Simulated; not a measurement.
**Run report: Al4Ag3, geometry relaxation (part 1 of 2)**

Al4Ag3 (slab, 7 atoms in the cell), computed with DFT PBEsol, scalar-relativistic, plane waves, PAW, no spin polarisation.

The structure derives from a Materials Project entry. The input holds or restrains some coordinates. Forces given for the steps count only the free coordinates. It belongs to a series of runs on one base structure; here: clean surface, atoms relaxed.

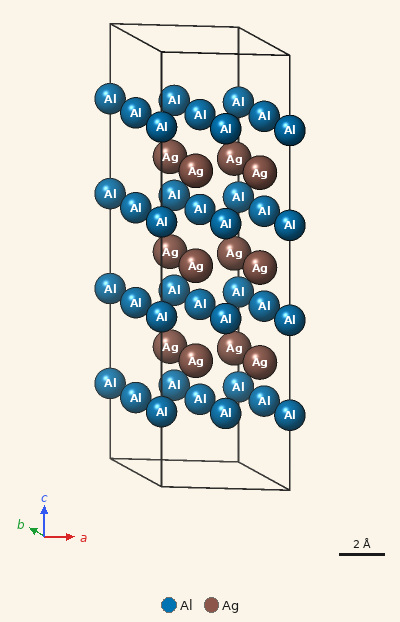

The input geometry (spheres-only view of the 2 × 2 repeat of the cell, with the vacuum cut short, seen slightly off an axis). An atom can appear more than once, as a periodic image.

The input
```yaml
crystal:
  lattice:
    - [2.92638655, 0.0, 0.0]
    - [-1.46319328, 2.5343251, 0.0]
    - [0.0, 0.0, 33.2828132851]
  atoms:
    - { symbol: Al, position: [0.0, 0.0, 0.3004553706] }
    - { symbol: Ag, position: [0.66666667, 0.33333334, 0.3669702439] }
    - { symbol: Al, position: [0.0, 0.0, 0.4334851267] }
    - { symbol: Ag, position: [0.66666667, 0.33333334, 0.5] }
    - { symbol: Al, position: [0.0, 0.0, 0.5665148733] }
    - { symbol: Ag, position: [0.66666667, 0.33333334, 0.6330297561] }
    - { symbol: Al, position: [0.0, 0.0, 0.6995446294] }
basis:
  ecutwfc: 420
  fft_grid_basis: typed
kpoints:
  mp_grid: { grid: [12, 12, 1] }
hamiltonian:
  xc: pbesol
scf:
  occupations: { method: gaussian, width: 0.1 }
output:
  forces: true
  eigenvalues: true
efield:
  axis: 3
  dipole_correction: true
  ramp_width: 0.04
relax:
  adjacent_minimum: "off"
  f_tol: 0.04
  max_steps: 40
  constraints: [{ sites: [0, 1, 2] }]
```

Launched with:
```bash
dft run input.yaml --threads 1 --pin off --max-ram 2211MiB --backend cpu --events-out ev --progress --plain --runs-dir out
```

Log
```
Engine: dft, x86_64-unknown-linux-gnu
Pseudopotentials: kind: paw
Pseudopotential: Al, paw, valence charge 3, recommended cutoff 420 eV (normal), Al.paw
Pseudopotential: Ag, paw, valence charge 19, recommended cutoff 420 eV (normal), Ag.paw
Functional definition: PBEsol
  exchange = pbesol_x
  correlation = pbesol_c
Crystal: 7 atoms, lattice volume = 246.839 Å³
Basis set: ecut = 420 eV, 4791 PW (Γ), exchange–correlation on 40×40×450 points (8 copies of the dense FFT grid, shifted against one another)
Bands: 42, of which v1, the nominal top of the filled ones, is band 35 counted from 1 (34 counted from 0)
Symmetry: 6 space group operations
k-points: 19 of 144 (time reversal used)
Non-local potential: Al, projectors of the file, l = 0: 2, l = 1: 2, l = 2: 1
Non-local potential: Ag, projectors of the file, l = 0: 3, l = 1: 2, l = 2: 2, l = 3: 1
PAW form: soft (Blöchl's): semilocal exchange-correlation on the pseudo side does not see the compensation charge
PAW frozen core: Al, regenerated for the run's functional, and the local potential with it (the file was generated under x = pbe(κ = 0.804, μ = 0.2195149727645171), c = pbe(β = 0.06672455060314922))
PAW frozen core: Ag, regenerated for the run's functional, and the local potential with it (the file was generated under x = pbe(κ = 0.804, μ = 0.2195149727645171), c = pbe(β = 0.06672455060314922))
PAW one-centre angular grid: Al, 110 points (default); XC on 64 Gauss nodes
PAW one-centre angular grid: Ag, 590 points (default); XC on 64 Gauss nodes
Initial density: superposition of atomic densities (neutral atoms: chi_scale 0, normalization atom), corrected by the library's trained network
Initial wavefunctions: pseudopotential atomic-orbital guess
Functional: x = pbesol(κ = 0.804, μ = 0.12345679012345678), c = pbesol(β = 0.046)
SCF iter   1: F=—  HF=-24664.404910 eV  |F-HF|=—  |Δ(HF+E_count)|=         —  Δρ=4.03e-3  dr2=2.43e-1  ethr=1.77e-3  p=0.000 e·Å  D=1.59e-13 V/Å  ΔV_dip=-0.00 eV  dr2_dipole=1.42e-6  V_vac-E_F(+/−)=4.21/4.21 eV  ⟨swp⟩=10.1  Hψ=3917  notcnv=0
efield: sawtooth ramp at fractional position 0.9800 (placed from the atoms, in the widest stretch of the axis that holds none; the zero of the levels goes with the place), width 0.0400; the density the first Hamiltonian is built on has a dipole p = 0.000 e·Å; the dipole correction subtracts the counter field D = 1.59e-13 V/Å, which shifts the + side's vacuum level by -0.00 eV against the − side's; the planar-averaged density in the ramp window peaks in size at 2.5e-6 e/Å³
preconditioner: auto → LDOS  [metal: Δε(μ)=0.075 eV  Ē_g=7.746 eV  σ=0.100 eV  W_gap=0.37  n_scr=22 (ndim 8)  ℏωp=15.9 eV  f_vac=0.485  D(μ)=1.92/eV (n_scr^D=12)  β→1.0]
SCF iter   2: F=—  HF=-24664.411091 eV  |F-HF|=—  |Δ(HF+E_count)|=   6.18e-3  Δρ=4.54e-3  dr2=5.66e-2  ethr=3.52e-4  p=-0.000 e·Å  D=-8.37e-5 V/Å  ΔV_dip=0.00 eV  dr2_dipole=8.11e-6  V_vac-E_F(+/−)=4.41/4.40 eV  ⟨swp⟩=2.1  Hψ=1432  notcnv=0  defer=32
SCF iter   3: F=—  HF=-24664.399212 eV  |F-HF|=—  |Δ(HF+E_count)|=   1.19e-2  Δρ=9.16e-4  dr2=2.14e-3  ethr=8.21e-5  p=-0.000 e·Å  D=-2.33e-5 V/Å  ΔV_dip=0.00 eV  dr2_dipole=2.83e-7  V_vac-E_F(+/−)=4.39/4.39 eV  ⟨swp⟩=2.6  Hψ=1488  notcnv=0  defer=32
SCF iter   4: F=—  HF=-24664.398644 eV  |F-HF|=—  |Δ(HF+E_count)|=   5.68e-4  Δρ=1.15e-4  dr2=5.97e-5  ethr=3.10e-6  p=-0.000 e·Å  D=-2.79e-6 V/Å  ΔV_dip=0.00 eV  dr2_dipole=4.60e-8  V_vac-E_F(+/−)=4.38/4.38 eV  ⟨swp⟩=3.1  Hψ=1638  notcnv=0  defer=29
iter 5 did not close the SCF: its close was put off for the readings that it lacked (scf_convergence_deferred on its scf_iter line)
SCF iter   5: F=-24664.398662 eV  HF=-24664.398665 eV  |F-HF|=2.92e-6  |Δ(HF+E_count)|=   2.17e-5  Δρ=4.53e-5  dr2=6.04e-6  ethr=8.65e-8  p=0.000 e·Å  D=9.16e-7 V/Å  ΔV_dip=-0.00 eV  dr2_dipole=1.62e-9  V_vac-E_F(+/−)=4.38/4.38 eV  ⟨swp⟩=2.2  Hψ=1359  notcnv=0  defer=27
SCF iter   6: F=-24664.398666 eV  HF=-24664.398666 eV  |F-HF|=2.51e-7  |Δ(HF+E_count)|=   6.88e-7  Δρ=1.40e-5  dr2=3.99e-7  ethr=8.75e-9  p=0.000 e·Å  D=6.13e-7 V/Å  ΔV_dip=-0.00 eV  dr2_dipole=9.74e-12  V_vac-E_F(+/−)=4.38/4.38 eV  ⟨swp⟩=11.1  Hψ=4163  notcnv=0
SCF 1 converged in 6 iterations: F = -24664.398666 eV  dr2 = 3.99e-7
  greatest PAW one-centre occupation: 1.001 electrons in one spin orbital (limit 2), on the Ag atom at site 3 (counted from 0), in its partial waves of l = 0
relax step   1: F+E_penalty+E_count = -24664.39866626 eV  Δ(F+E_penalty+E_count) = +0.000e0 eV  max|allowed force component| = 3.248e-1 eV/Å  Δτ_max = 0.0000 Å  (6 SCF iters, dr2 threshold 4.00e-5 eV, accepted)
Initial density: handed on by an earlier stage of this run
Initial wavefunctions: those handed on with the density
iter 1 solved again at ethr=2.82e-5 eV; its pass at ethr=3.10e-3 eV (dr2=1.95e-2 eV) is discarded
SCF iter   1: F=—  HF=-24664.420282 eV  |F-HF|=—  |Δ(HF+E_count)|=         —  Δρ=2.74e-3  dr2=1.87e-2  ethr=2.82e-5  p=0.000 e·Å  D=6.15e-7 V/Å  ΔV_dip=-0.00 eV  dr2_dipole=6.00e-5  V_vac-E_F(+/−)=4.39/4.39 eV  ⟨swp⟩=2.2  Hψ=3113  notcnv=0  defer=33
efield: sawtooth ramp at fractional position 0.9800 (handed on by an earlier solve), width 0.0400; the density the first Hamiltonian is built on has a dipole p = 0.000 e·Å; the dipole correction subtracts the counter field D = 6.15e-7 V/Å, which shifts the + side's vacuum level by -0.00 eV against the − side's; the planar-averaged density in the ramp window peaks in size at 2.7e-7 e/Å³
preconditioner: auto → LDOS  [metal: Δε(μ)=0.091 eV  Ē_g=7.799 eV  σ=0.100 eV  W_gap=0.45  n_scr=22 (ndim 8)  ℏωp=15.9 eV  f_vac=0.483  D(μ)=1.72/eV (n_scr^D=10)  β→1.0]
SCF iter   2: F=—  HF=-24664.419679 eV  |F-HF|=—  |Δ(HF+E_count)|=   6.03e-4  Δρ=2.14e-3  dr2=2.00e-2  ethr=2.71e-5  p=0.002 e·Å  D=1.57e-3 V/Å  ΔV_dip=-0.05 eV  dr2_dipole=6.48e-4  V_vac-E_F(+/−)=4.34/4.40 eV  ⟨swp⟩=2.0  Hψ=1396  notcnv=0  defer=33
SCF iter   3: F=—  HF=-24664.414518 eV  |F-HF|=—  |Δ(HF+E_count)|=   5.16e-3  Δρ=3.59e-4  dr2=6.65e-4  ethr=2.71e-5  p=0.002 e·Å  D=1.27e-3 V/Å  ΔV_dip=-0.04 eV  dr2_dipole=9.84e-7  V_vac-E_F(+/−)=4.35/4.39 eV  ⟨swp⟩=2.1  Hψ=1203  notcnv=0  defer=33
SCF iter   4: F=—  HF=-24664.414244 eV  |F-HF|=—  |Δ(HF+E_count)|=   2.74e-4  Δρ=5.97e-5  dr2=1.40e-5  ethr=9.64e-7  p=0.002 e·Å  D=1.51e-3 V/Å  ΔV_dip=-0.05 eV  dr2_dipole=2.45e-7  V_vac-E_F(+/−)=4.34/4.39 eV  ⟨swp⟩=2.2  Hψ=1389  notcnv=0  defer=33
iter 5 did not close the SCF: its close was put off until two iterations running show no level that it waits for move by more than its bar (scf_convergence_deferred on its scf_iter line)
SCF iter   5: F=-24664.414242 eV  HF=-24664.414242 eV  |F-HF|=3.96e-7  |Δ(HF+E_count)|=   2.11e-6  Δρ=2.19e-5  dr2=1.13e-6  ethr=9.56e-9  p=0.002 e·Å  D=1.48e-3 V/Å  ΔV_dip=-0.05 eV  dr2_dipole=2.99e-8  V_vac-E_F(+/−)=4.34/4.39 eV  ⟨swp⟩=13.7  Hψ=3994  notcnv=0
iter 6 did not close the SCF: its close was put off until two iterations running show no level that it waits for move by more than its bar (scf_convergence_deferred on its scf_iter line)
SCF iter   6: F=-24664.414243 eV  HF=-24664.414243 eV  |F-HF|=1.06e-8  |Δ(HF+E_count)|=   1.86e-7  Δρ=7.62e-6  dr2=1.61e-7  ethr=1.63e-9  p=0.002 e·Å  D=1.49e-3 V/Å  ΔV_dip=-0.05 eV  dr2_dipole=2.78e-9  V_vac-E_F(+/−)=4.34/4.39 eV  ⟨swp⟩=3.9  Hψ=2581  notcnv=0
iter 7 did not close the SCF: its close was put off until two iterations running show no level that it waits for move by more than its bar (scf_convergence_deferred on its scf_iter line)
SCF iter   7: F=-24664.414243 eV  HF=-24664.414243 eV  |F-HF|=2.27e-8  |Δ(HF+E_count)|=   6.46e-8  Δρ=1.53e-6  dr2=7.06e-9  ethr=2.33e-10  p=0.002 e·Å  D=1.49e-3 V/Å  ΔV_dip=-0.05 eV  dr2_dipole=8.07e-10  V_vac-E_F(+/−)=4.34/4.39 eV  ⟨swp⟩=3.8  Hψ=2572  notcnv=0
SCF iter   8: F=-24664.414243 eV  HF=-24664.414243 eV  |F-HF|=2.99e-9  |Δ(HF+E_count)|=   2.39e-8  Δρ=4.65e-7  dr2=7.24e-10  ethr=1.02e-11  p=0.002 e·Å  D=1.49e-3 V/Å  ΔV_dip=-0.05 eV  dr2_dipole=1.72e-10  V_vac-E_F(+/−)=4.34/4.39 eV  ⟨swp⟩=2.5  Hψ=2232  notcnv=0
SCF 2 converged in 8 iterations: F = -24664.414243 eV  dr2 = 7.24e-10
relax step   2: F+E_penalty+E_count = -24664.41424266 eV  Δ(F+E_penalty+E_count) = -1.558e-2 eV  max|allowed force component| = 7.885e-2 eV/Å  Δτ_max = 0.0855 Å  (8 SCF iters, dr2 threshold 6.60e-6 eV, accepted)
SCF iter   1: F=—  HF=-24664.415148 eV  |F-HF|=—  |Δ(HF+E_count)|=         —  Δρ=4.15e-4  dr2=5.38e-4  ethr=7.25e-6  p=0.002 e·Å  D=1.49e-3 V/Å  ΔV_dip=-0.05 eV  dr2_dipole=1.04e-4  V_vac-E_F(+/−)=4.34/4.39 eV  ⟨swp⟩=2.9  Hψ=1729  notcnv=0  defer=35
efield: sawtooth ramp at fractional position 0.9800 (handed on by an earlier solve), width 0.0400; the density the first Hamiltonian is built on has a dipole p = 0.002 e·Å; the dipole correction subtracts the counter field D = 1.49e-3 V/Å, which shifts the + side's vacuum level by -0.05 eV against the − side's; the planar-averaged density in the ramp window peaks in size at 2.2e-7 e/Å³
preconditioner: auto → LDOS  [metal: Δε(μ)=0.089 eV  Ē_g=7.805 eV  σ=0.100 eV  W_gap=0.43  n_scr=22 (ndim 8)  ℏωp=15.9 eV  f_vac=0.483  D(μ)=1.70/eV (n_scr^D=10)  β→1.0]
SCF iter   2: F=—  HF=-24664.415159 eV  |F-HF|=—  |Δ(HF+E_count)|=   1.14e-5  Δρ=3.64e-4  dr2=4.06e-4  ethr=7.79e-7  p=0.002 e·Å  D=1.60e-3 V/Å  ΔV_dip=-0.05 eV  dr2_dipole=5.11e-7  V_vac-E_F(+/−)=4.34/4.40 eV  ⟨swp⟩=2.5  Hψ=1518  notcnv=0  defer=35
SCF iter   3: F=—  HF=-24664.415070 eV  |F-HF|=—  |Δ(HF+E_count)|=   8.95e-5  Δρ=1.09e-4  dr2=3.78e-5  ethr=5.88e-7  p=0.002 e·Å  D=1.50e-3 V/Å  ΔV_dip=-0.05 eV  dr2_dipole=1.08e-6  V_vac-E_F(+/−)=4.35/4.39 eV  ⟨swp⟩=2.0  Hψ=1282  notcnv=0  defer=35
SCF iter   4: F=—  HF=-24664.414971 eV  |F-HF|=—  |Δ(HF+E_count)|=   9.93e-5  Δρ=9.86e-6  dr2=3.61e-7  ethr=5.49e-8  p=0.002 e·Å  D=1.49e-3 V/Å  ΔV_dip=-0.05 eV  dr2_dipole=1.50e-8  V_vac-E_F(+/−)=4.35/4.39 eV  ⟨swp⟩=2.8  Hψ=1378  notcnv=0  defer=35
SCF iter   5: F=—  HF=-24664.414971 eV  |F-HF|=—  |Δ(HF+E_count)|=   2.35e-8  Δρ=5.90e-6  dr2=1.04e-7  ethr=1.45e-10  p=0.002 e·Å  D=1.47e-3 V/Å  ΔV_dip=-0.05 eV  dr2_dipole=1.83e-9  V_vac-E_F(+/−)=4.35/4.39 eV  ⟨swp⟩=12.4  Hψ=3960  notcnv=0
SCF iter   6: F=-24664.414971 eV  HF=-24664.414971 eV  |F-HF|=6.64e-9  |Δ(HF+E_count)|=   5.34e-9  Δρ=1.05e-6  dr2=4.23e-9  ethr=1.45e-10  p=0.002 e·Å  D=1.46e-3 V/Å  ΔV_dip=-0.05 eV  dr2_dipole=4.06e-10  V_vac-E_F(+/−)=4.35/4.39 eV  ⟨swp⟩=5.4  Hψ=2773  notcnv=0
SCF 3 converged in 6 iterations: F = -24664.414971 eV  dr2 = 4.23e-9
relax step   3: F+E_penalty+E_count = -24664.41497056 eV  Δ(F+E_penalty+E_count) = -7.279e-4 eV  max|allowed force component| = 5.557e-3 eV/Å  Δτ_max = 0.0141 Å  (6 SCF iters, accepted)
```

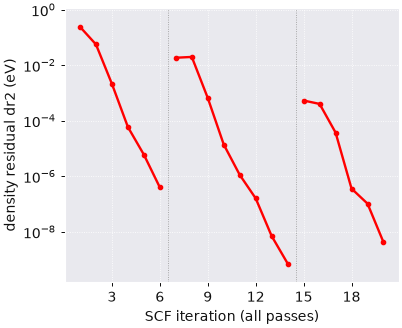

Convergence of the self-consistent field: density residual dr2 against the SCF iteration. The dotted lines part the SCF passes of the relaxation: geometry steps, rejected trials and re-solves on a re-selected basis. The passes take 6, 8 and 6 iterations.

Run time: the PBEsol relaxation behind this (7 atoms in its input) took 41 s of wall time on one thread of Intel Xeon Platinum 8488C (Sapphire Rapids), with a peak memory of 0.6 GiB. The host was shared, so the time is rough. The program was a development build.
